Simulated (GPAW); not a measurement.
# Angle-resolved view of the (111) face of fcc Pt (6-atom slab), part 3 of 4

Aim: the bands that angle-resolved photoemission would see on the (111) face of fcc Pt (6-atom slab), and the vacuum level. Spin–orbit coupling is left out of the bands unless a step names it.

From the literature, measured:
- Work function, clean Pt(111): 5.77 eV (clean metal surface, literature; Literature value cited from prior work). Quoted in “Low-Energy Electron Reflectivity of Graphene on Copper and other Substrates”, 2013, arxiv:1303.2904.
- Core-level shift, Pt 4f7/2 surface component, magnitude of shift to lower binding energy relative to bulk: 0.41 eV (synchrotron XPS, 125 eV photons; clean Pt(111) single crystal, sharp 1x1 LEED). “Site-dependent charge transfer at the Pt(111)-ZnPc interface and the effect of iodine”, 2014, arxiv:1404.7832.
- Core-level shift, Pt 4f7/2 surface component relative to bulk, surface at lower binding energy (clean surface): 0.35 eV (XPS, 200 eV photons; sputtered, oxygen-treated and annealed single crystal; C 1s shows some adsorbed carbon, so the surface may not be perfectly clean). “Upgrade of the SPECIES beamline at the MAX IV Laboratory”, 2021, pmc:7941297.

GPAW 26.7.0; DFT, PBEsol, PAW datasets of GPAW, plane waves, scalar-relativistic.

So far, work function, upper face (eV): step 3 (relaxing the atoms) 5.82.

## 4. Bands by layer

This is the main run. States are solved along the surface zone's path and weighed by where they lie along the normal, since photoemission sees the top layers.

The input, run.py:

```python
import json
import numpy as np
from ase import Atoms
from ase.parallel import paropen
from gpaw import GPAW, PW, FermiDirac, Mixer, MixerDif, setup_paths

setup_paths.insert(0, '.')
atoms = Atoms(['Pt', 'Pt', 'Pt', 'Pt', 'Pt', 'Pt'],
              cell=[[2.773131, 0.0, 0.0], [1.386566, 2.401602, 0.0], [0.0, 0.0, 27.321261]],
              scaled_positions=[[0.0, -0.0, 0.707277], [0.333333, 0.333333, 0.62386], [0.666667, 0.666667, 0.541438], [0.0, 0.0, 0.458562], [0.333333, 0.333333, 0.37614], [0.666667, 0.666667, 0.292723]],
              pbc=(True, True, True))
params = dict(mode=PW(420),
              xc='PBEsol',
              kpts={'size': (18, 18, 1), 'gamma': True},
              occupations=FermiDirac(0.05),
              nbands=-8,
              maxiter=200,
              txt='gs.txt',
              mixer=Mixer(0.05, 8, 80))
atoms.calc = calc = GPAW(**params)
atoms.get_potential_energy()
ef = calc.get_fermi_level()
nk, ns = len(calc.get_ibz_k_points()), calc.get_number_of_spins()
out = dict(free=atoms.get_potential_energy(force_consistent=True), ef=ef, nel=calc.get_number_of_electrons(), cell=atoms.cell[:], frac=atoms.get_scaled_positions(wrap=False),
           eig=[[calc.get_eigenvalues(k, s) for k in range(nk)] for s in range(ns)], forces=atoms.get_forces(apply_constraint=False))
out['v'] = calc.get_electrostatic_potential().mean(axis=(0, 1))
out['site_potential'] = calc.get_atomic_electrostatic_potentials()
dos = calc.dos(shift_fermi_level=False)
e = ef + np.arange(-30, 12, 0.05)
out['e'], out['dos'] = e - ef, dos.raw_dos(e, width=0.15)
kpts = [[-0.333333, 0.333333, 0.0], [-0.366667, 0.316667, 0.0], [-0.4, 0.3, 0.0], [-0.433333, 0.283333, 0.0], ..., [-0.35, 0.3, 0.0]]  # list cut here
bands = calc.fixed_density(kpts=kpts, symmetry='off', txt='bands.txt', convergence={'bands': -2})
out['band_e'] = [[bands.get_eigenvalues(k, s) for k in range(len(kpts))] for s in range(ns)]
bands.write('bands.gpw', mode='all')
with paropen('out.json', 'w') as f:
    json.dump(out, f, default=lambda a: a.tolist())
```

Launch:

```sh
gpaw-setup -f PBEsol Pt > setup.log
OMP_NUM_THREADS=1 mpirun -n 8 gpaw python run.py > run.log
```

Numbers of over 12 decimals in the logs are rounded to 6 here.

Output:

```text
__  _  _
 | _ |_)|_||  |
 |__||  | ||/\| - 26.7.0

units:  Angstrom and eV
cores:  8
OpenMP: True

Versions:

Paths:

Git-hashes:

OMP_NUM_THREADS: 1

Environment variables:
  GPAW_CPUPY:          False
  GPAW_DEBUG:          False
  GPAW_MPI_BACKEND:    cgpaw
  GPAW_MPI_OPTIONS:    None
  GPAW_NO_C_EXTENSION: False
  GPAW_NO_GPU_MPI:     False
  GPAW_TRACE:          False
  GPAW_USE_GPUS:       False

Input parameters:
  mode=PW(ecut=420.0),
  kpts=MonkhorstPack(size=(18, 18, 1), gamma=True),
  maxiter=200,
  mixer=Pulay(name='pulay', nmaxold=8, beta=0.05, weight=80, sigma=0.015, g_ss=None),
  nbands=-8,
  occupations=Occupations(name='fermi-dirac', width=0.05, fixmagmom=False),
  xc=XC(name='PBEsol')

Diagonalizing LCAO Hamiltonian
Converting LCAO to pw mode

       Pt

           Pt

               Pt

       Pt

           Pt

               Pt

Atoms  # Å, Bohr magnetons
|   | symbol |        x |        y |         z |    initial magnetic moments |
|---|--------|----------|----------|-----------|-----------------------------|
| 0 |     Pt | 0.000000 | 0.000000 | 19.323700 | ( 0.0000,  0.0000,  0.0000) |
| 1 |     Pt | 1.386564 | 0.800533 | 17.044642 | ( 0.0000,  0.0000,  0.0000) |
| 2 |     Pt | 2.773133 | 1.601069 | 14.792769 | ( 0.0000,  0.0000,  0.0000) |
| 3 |     Pt | 0.000000 | 0.000000 | 12.528492 | ( 0.0000,  0.0000,  0.0000) |
| 4 |     Pt | 1.386564 | 0.800533 | 10.276619 | ( 0.0000,  0.0000,  0.0000) |
| 5 |     Pt | 2.773133 | 1.601069 |  7.997561 | ( 0.0000,  0.0000,  0.0000) |

Unit cell  # Å
| periodic |        x |        y |         z |   lengths |    angles |
|----------|----------|----------|-----------|-----------|-----------|
|      yes | 2.773131 | 0.000000 |  0.000000 |  2.773131 | 90.000000 |
|      yes | 1.386566 | 2.401602 |  0.000000 |  2.773131 | 90.000000 |
|      yes | 0.000000 | 0.000000 | 27.321261 | 27.321261 | 59.999992 |

Number of symmetries: 1
Symmetry operations  # r_c * U_cc + t_c -> r_c
|   | kind |            matrix            |
|---|------|------------------------------|
| 0 |  E   |  1, 0, 0,  0, 1, 0,  0, 0, 1 |

BZ-sampling:
  Number of BZ points: 324
  Number of IBZ points: 164

  Monkhorst-Pack size: [18, 18, 1]
  Monkhorst-Pack shift: [0.027778, 0.027778, 0.0]

K-points  # in reciprocal-cell coordinates
|     |                                coordinates |     weight |
|-----|--------------------------------------------|------------|
|   0 | ( -0.00000000,  -0.00000000,   0.00000000) | 0.00308642 |
|   1 | ( -0.00000000,   0.05555556,   0.00000000) | 0.00617284 |
|   2 | ( -0.00000000,   0.11111111,   0.00000000) | 0.00617284 |
|   3 | ( -0.00000000,   0.16666667,   0.00000000) | 0.00617284 |
|   4 | ( -0.00000000,   0.22222222,   0.00000000) | 0.00617284 |
|   5 | ( -0.00000000,   0.27777778,   0.00000000) | 0.00617284 |
|   6 | ( -0.00000000,   0.33333333,   0.00000000) | 0.00617284 |
|   7 | ( -0.00000000,   0.38888889,   0.00000000) | 0.00617284 |
|   8 | ( -0.00000000,   0.44444444,   0.00000000) | 0.00617284 |
|   9 | ( -0.00000000,   0.50000000,   0.00000000) | 0.00308642 |
| ... |                                            |            |
| 163 | (  0.50000000,   0.50000000,   0.00000000) | 0.00308642 |

Plane wave coefficients: 3607
Cutoff: 420.0 eV

Spin-components: 1 (collinear spins)
Bands:           56
Projectors:      36
Spin-degeneracy: 2
Datatype:        complex128

  Storage: CPU
  Wave functions: 530_027_008 bytes (66_253_376 per core)
  Projectors: 198_760_128 bytes (24_845_016 per core)

Parallelization:
  kpt:    8
  domain: 1
  band:   1

Density:
  Valence electrons: 96.0
  Components: 1
  Grid points: [ 14  14 135]
  Charge: 0.0  # |e|

Potential:
  Grid points: [ 14  14 135]

species:
  Pt:
    name:    Platinum
    Z:       78.0
    valence: 16
    core:    62
    charge:  0.0  # [|e|]
    compensation charges:
      type: gauss
      rc: 0.41  # [Å]
      lmax: 2
    cutoffs:
      filter: 2.26  # [Å]
      core: 2.26  # [Å]
    projectors
    | kind |    occ | energy [eV] | rcut [Å] |
    |------|--------|-------------|----------|
    |   6s |  1.000 |      -5.666 |    1.307 |
    |   5p |  6.000 |     -56.073 |    1.371 |
    |   6p |  0.000 |      -0.783 |    1.371 |
    |   5d |  9.000 |      -6.179 |    1.307 |
    |    s |        |      21.545 |    1.307 |
    |    d |        |      21.032 |    1.307 |

    Using partial waves for Pt as LCAO basis

Reference energy: -3001413.546007  # eV

eigensolver:
  PPCG
  Converge bands: occupied
  niter=2

density mixing:
  Pulay-Mixer
  Linear mixing parameters: 0.05
  Old densities: 8
  Fourier metric: weight=80, sigma=0.015

occupation numbers:
  Fermi-Dirac:
    width: 0.0500  # eV

poisson solver:
  ecut: 3360.0  # eV

xc functional:
  name: PBEsol with 2 nearest neighbor stencil

Initialization done in: 10.892 s

convergence criteria:
- Maximum [total energy] change in last 3 cyles: 0.0005 eV / valence electron
- Maximum integral of absolute [dens]ity change: 0.0001 electrons / valence electron
- Maximum integral of absolute [eigenst]ate change: 4e-08 eV^2 / valence electron
maximum number of iterations: 200

SCF iterations
|iter     |     time |      energy | eigst |  dens |
|---------|----------|-------------|-------|-------|
|iter:   1|       0s |  -45.138622 | +0.25 |       |
|iter:   2|      14s |  -45.150977 | -1.41 | -1.15 |
|iter:   3|      26s |  -44.268772 | -2.03 | -1.19 |
|iter:   4|      39s |  -43.927181 | -1.37 | -1.23 |
|iter:   5|      51s |  -42.342435 | -2.17 | -1.30 |
|iter:   6|      63s |  -42.267223 | -2.23 | -1.71 |
|iter:   7|      75s |  -42.188431 | -3.12 | -1.81 |
|iter:   8|      88s |  -42.151978 | -3.00 | -2.00 |
|iter:   9|     101s |  -42.144771c| -3.91 | -2.15 |
|iter:  10|     113s |  -42.140425c| -4.14 | -2.23 |
|iter:  11|     126s |  -42.135290c| -4.39 | -2.28 |
|iter:  12|     139s |  -42.128367c| -3.33 | -2.38 |
|iter:  13|     151s |  -42.127657c| -4.00 | -2.70 |
|iter:  14|     163s |  -42.127863c| -4.75 | -3.11 |
|iter:  15|     176s |  -42.128096c| -5.06 | -3.19 |
|iter:  16|     189s |  -42.128331c| -5.24 | -3.30 |
|iter:  17|     202s |  -42.128517c| -5.37 | -3.41 |
|iter:  18|     215s |  -42.128608c| -5.86 | -3.55 |
|iter:  19|     228s |  -42.128743c| -5.69 | -3.62 |
|iter:  20|     240s |  -42.128769c| -6.39 | -3.80 |
|iter:  21|     253s |  -42.128820c| -6.24 | -3.87 |
|iter:  22|     266s |  -42.128886c| -5.79 | -4.01c|
|iter:  23|     279s |  -42.128895c| -6.59 | -4.46c|
|iter:  24|     291s |  -42.128897c| -7.15 | -4.52c|
|iter:  25|     304s |  -42.128900c| -6.91 | -4.56c|
|iter:  26|     317s |  -42.128901c| -7.41c| -4.87c|

Converged in 26 steps
SCF loop duration: 330.493 s (12.711 s/step)
Energy contributions relative to reference atoms: (reference = -3001413.546007)

Energy contributions:
  Kinetic:         -62.151090
  Coulomb:          48.614033
  Zero:             -3.379755
  External:          0.000000
  Xc:              -25.162859
  Entropy:          -0.098459
  Spinorbit:         0.000000
  ----------------------------
  Free energy:     -42.178130
  Extrapolated:    -42.128901

dipole moment: (-28.447580, -16.424216, 0.000028)  # |e|*Ang

Fermi level: 2.991
Eigenvalues  # (at kpt = [-0.000, -0.000, 0.000])
| band index |      eig [eV] | occ [0-2] |
|------------|---------------|-----------|
|          0 |       -50.034 |     2.000 |
|        ... |               |           |
|         44 |         1.403 |     2.000 |
|         45 |         1.732 |     2.000 |
|         46 |         1.732 |     2.000 |
|         47 |         2.226 |     2.000 |
|         48 |         2.226 |     2.000 |
|         49 |         2.758 |     1.981 |
|         50 |         2.758 |     1.981 |
|         51 |         2.966 |     1.241 |
|         52 |         3.003 |     0.873 |
|         53 |         3.004 |     0.873 |
|         54 |         3.419 |     0.000 |
|         55 |         8.544 |     0.000 |

No gap
No difference between direct/indirect transitions

Forces  # eV/Ang
|        x |        y |        z |
|----------|----------|----------|
| -0.00000 | -0.00000 |  0.00451 |  # Pt   0
|  0.00000 | -0.00001 | -0.02533 |  # Pt   1
| -0.00001 | -0.00001 | -0.12260 |  # Pt   2
|  0.00000 |  0.00000 |  0.12282 |  # Pt   3
|  0.00000 |  0.00001 |  0.02537 |  # Pt   4
| -0.00001 | -0.00000 | -0.00461 |  # Pt   5

Force computation time: 1.259  # s
```

It took 6.5 min on 8 MPI ranks of Intel Xeon Platinum 8259CL at 2.50GHz (Skylake/Cascade Lake), shared host; 51 min of CPU time.

This step gave:

| Property | Result |
| --- | --- |
| free energy | -42.18 eV |
| Fermi energy | 2.991 eV |
| work function, upper face | 5.805 eV |
| work function, lower face | 5.805 eV |
| DOS at the Fermi level | 11.97 states/eV/cell |

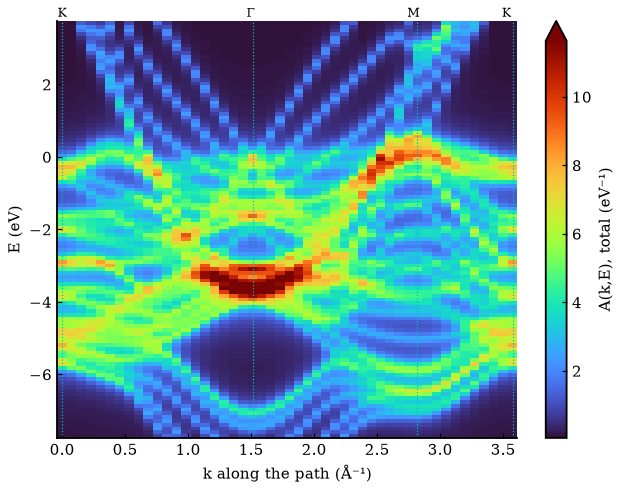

A(k,E), total over k along the path and E. Zero: Fermi level.

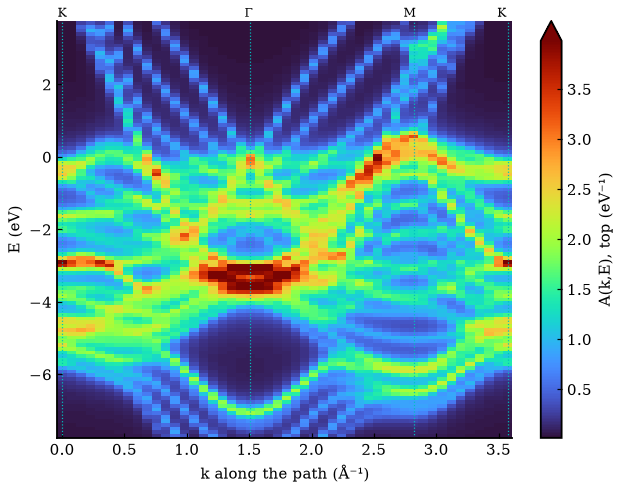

A(k,E), top over k along the path and E. Zero: Fermi level.

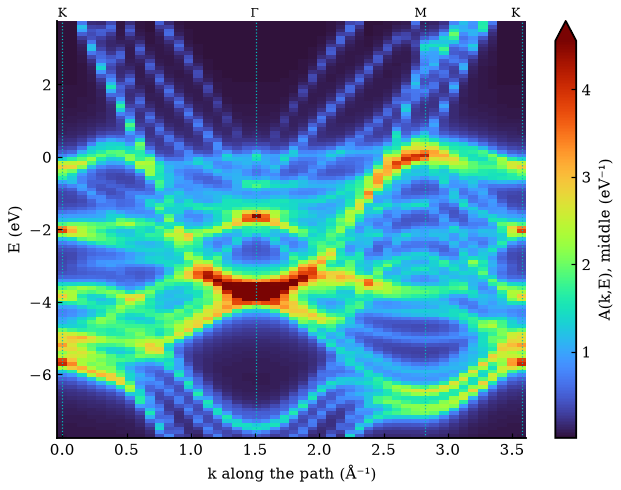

A(k,E), middle over k along the path and E. Zero: Fermi level.

Peaks of A(k,E) at the labelled points: for each region the eleven nearest the zero at most, each over 6 % of that point's highest, and the highest may be left out; weight and spread sum the levels within three half widths or 0.3 eV, so near peaks share levels. Peaks of the spectral function, the first 40 of 82 rows:

```
point  weight on  E (eV)  A (1/eV)  weight near the peak  rms spread of levels (eV)
    K      total   -5.66     7.325                     4                      0.182
    K      total    -5.2     8.058                     6                      0.193
    K      total   -4.82     7.468                     8                      0.287
    K      total    -4.5     6.201                     5                       0.18
    K      total   -3.84     6.896                     4                      0.121
    K      total   -2.92     8.696                     4                      0.035
    K      total   -2.02      7.36                     5                      0.187
    K      total   -1.64     5.496                     5                      0.187
    K      total   -0.48     7.083                     6                      0.152
    K      total   -0.24     7.903                     6                      0.152
    K        top   -5.66       1.5                 0.857                        0.2
    K        top    -5.2     2.394                 1.866                      0.205
    K        top    -4.8     2.622                  2.49                      0.274
    K        top    -4.5     2.595                 1.867                      0.164
    K        top   -3.84     1.984                 1.114                      0.121
    K        top   -2.92      4.17                 1.981                      0.035
    K        top      -2     1.683                  1.51                      0.185
    K        top   -1.64     2.288                  1.51                      0.185
    K        top    -0.5     2.571                 2.045                      0.154
    K        top   -0.26     2.481                 2.045                      0.154
    K     middle   -5.68     4.332                 2.285                       0.16
    K     middle    -5.2     3.271                 2.268                      0.169
    K     middle   -4.94     2.854                 2.424                      0.215
    K     middle   -3.86      2.95                 1.772                      0.121
    K     middle   -2.02     4.022                 1.979                      0.098
    K     middle   -0.24     2.945                 1.909                      0.143
    Γ      total   -7.44     2.697                     3                      0.195
    Γ      total   -7.06     4.485                     3                      0.195
    Γ      total   -3.66     14.79                    11                       0.17
    Γ      total   -3.08     11.52                     7                      0.174
    Γ      total      -2     3.895                     5                      0.168
    Γ      total   -1.62     9.199                     7                      0.249
    Γ      total   -1.28      6.27                     6                      0.178
    Γ      total   -0.76     5.534                     2                          0
    Γ      total   -0.02     7.962                     5                      0.115
    Γ        top   -7.04     1.996                 1.081                      0.143
    Γ        top   -3.56       4.5                 3.336                      0.214
    Γ        top   -3.08     5.061                 3.026                      0.165
    Γ        top   -2.02      1.11                 1.249                      0.186
    Γ        top    -1.6     2.467                 2.094                      0.263
```

The planar mean, electrostatic potential oscillates, so the rows of the table below give means over windows of 2.28 Å about each position, cut where the curve ends. Its maxima inside the range that stand out by 2 % of the span (Å: eV): 9.1: 0.109, 11.4: -0.424, 13.7: -0.291, 15.9: -0.424, 18.2: 0.109. Its minima: 8.0: -26.8, 10.3: -26.9, 12.5: -27.0, 14.8: -27.0, 17.0: -26.9, 19.3: -26.8.

From the Fermi level. The planar mean, electrostatic potential by z; means over each step:

```
z (Å)  planar mean, electrostatic potential (eV)
 1.14                                       5.80
 3.42                                       5.80
 5.70                                       5.36
 7.98                                      -11.1
10.26                                      -11.8
12.54                                      -11.9
14.82                                      -11.9
17.10                                      -11.8
19.38                                      -11.1
21.66                                       5.41
23.94                                       5.80
26.22                                       5.80
```

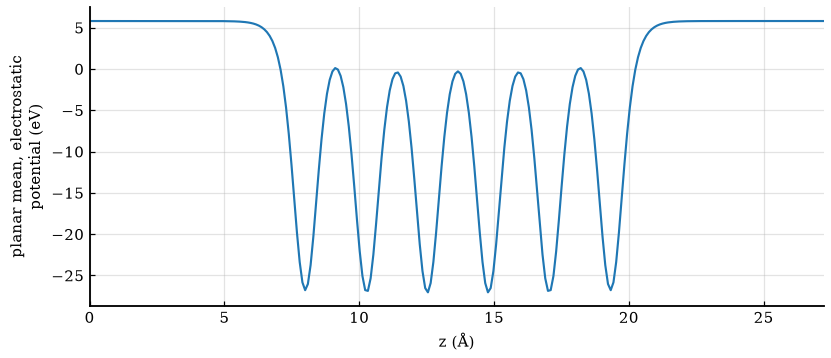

Planar mean, electrostatic potential, plotted against z.

The DOS has structure finer than the step of the table below, so its rows give means over 0.5 eV, whole bins alone (the curve runs from -11.2 to 0.05 eV). Peaks (eV: height): -5.65: 8.93, -3.45: 12.8, -2.95: 11.9, -2.05: 10.3, -0.15: 12.3.

Table of DOS by E, zero at the Fermi level; means over each step:

```
E (eV)  DOS (states/eV/cell)
 -10.5                     0
 -10.0                0.0713
  -9.5                 0.209
  -9.0                 0.393
  -8.5                 0.505
  -8.0                 0.790
  -7.5                  1.16
  -7.0                  2.89
  -6.5                  5.64
  -6.0                  7.13
  -5.5                  7.65
  -5.0                  6.19
  -4.5                  7.98
  -4.0                  8.62
  -3.5                  11.9
  -3.0                  10.8
  -2.5                  7.32
  -2.0                  9.26
  -1.5                  8.28
  -1.0                  8.12
  -0.5                  9.10
```

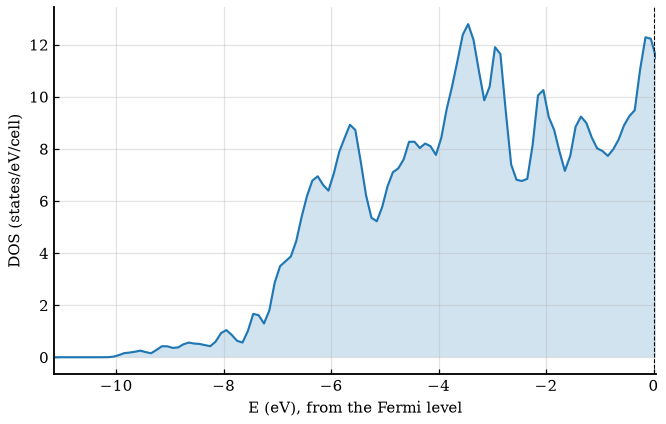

DOS, plotted against E.

Electrostatic potential energy averaged over the atom's compensation charge by atom:

```
atom  electrostatic potential energy averaged over the atom's compensation charge (eV)
 Pt1                                                                             -87.9
 Pt2                                                                             -88.5
 Pt3                                                                             -88.6
 Pt4                                                                             -88.6
 Pt5                                                                             -88.5
 Pt6                                                                             -87.9
```

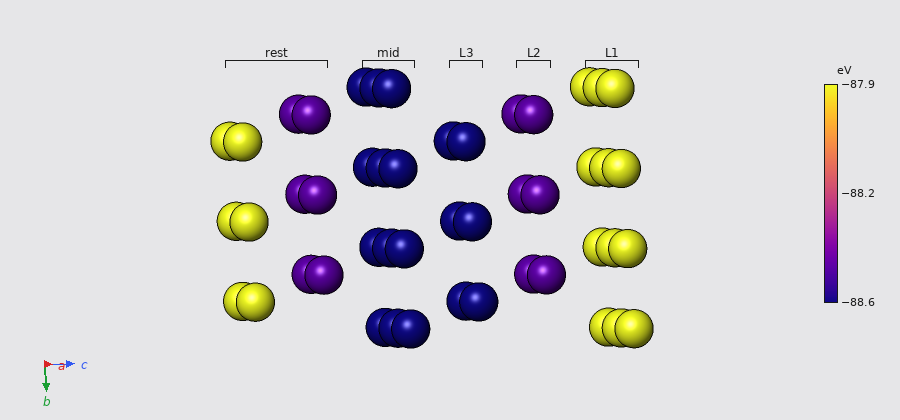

Atoms coloured by electrostatic potential energy averaged over the atom's compensation charge. 2×3×1 cells are drawn. Some periodic images of atoms are drawn too.

States with weight above 0.08 nearest the zero at K of the zone, within the window kept, -8.0 to 4.0 eV (levels that the program groups as degenerate share a row):

```
E (eV)  weight, total  weight, top  weight, middle
 -2.96           2.00         0.99            0.02
 -2.89           1.00         0.49            0.01
 -2.89           1.00         0.50            0.01
 -2.02           1.00         0.04            0.92
 -2.01           2.00         0.54            0.92
 -1.63           2.00         0.93            0.14
 -0.56           2.00         0.75            0.51
 -0.42           1.00         0.41            0.18
 -0.24           2.00         0.48            1.04
 -0.18           1.00         0.41            0.19
```

States with weight above 0.08 nearest the zero at Γ of the zone, within the window kept, -8.0 to 4.0 eV (levels that the program groups as degenerate share a row):

```
E (eV)  weight, total  weight, top  weight, middle
 -3.08           2.00         0.96            0.07
 -3.04           2.00         0.93            0.14
 -2.04           1.00         0.29            0.42
 -1.67           2.00         0.22            1.57
 -1.59           2.00         0.74            0.52
 -1.26           2.00         0.85            0.31
 -0.76           2.00         0.62            0.77
 -0.23           2.00         0.95            0.11
 -0.03           1.00         0.47            0.06
  0.01           2.00         0.68            0.65
```

States with weight above 0.08 nearest the zero at M of the zone, within the window kept, -8.0 to 4.0 eV (levels that the program groups as degenerate share a row):

```
E (eV)  weight, total  weight, top  weight, middle
 -0.48           1.00         0.37            0.27
 -0.47           1.00         0.46            0.09
 -0.06           1.00         0.29            0.42
 -0.01           1.00         0.34            0.31
  0.04           1.00         0.09            0.82
  0.12           1.00         0.30            0.41
  0.23           1.00         0.41            0.18
  0.36           1.00         0.24            0.52
  0.57           1.00         0.50            0.00
  0.59           1.00         0.48            0.04
```

The largest force component on a free atom is 0.025 eV/Å, so the atoms are at rest for these settings too.

(Continued in part 4 of 4.)

[Logs are printed without paths, hosts, clocks, repeated set-up lines and the standing remarks that a program may print on its own settings, such as how far it seeks lower states.]

[Hosts, paths, dates, database ids (printed as entryN), source tags and the programs' standing remarks are cut or masked in the printed files.]

[Maps of the electrostatic potential energy from the unnamed code leave out the sawtooth potential of an applied field or a dipole correction, so their vacuum need not be flat; work functions include it.]
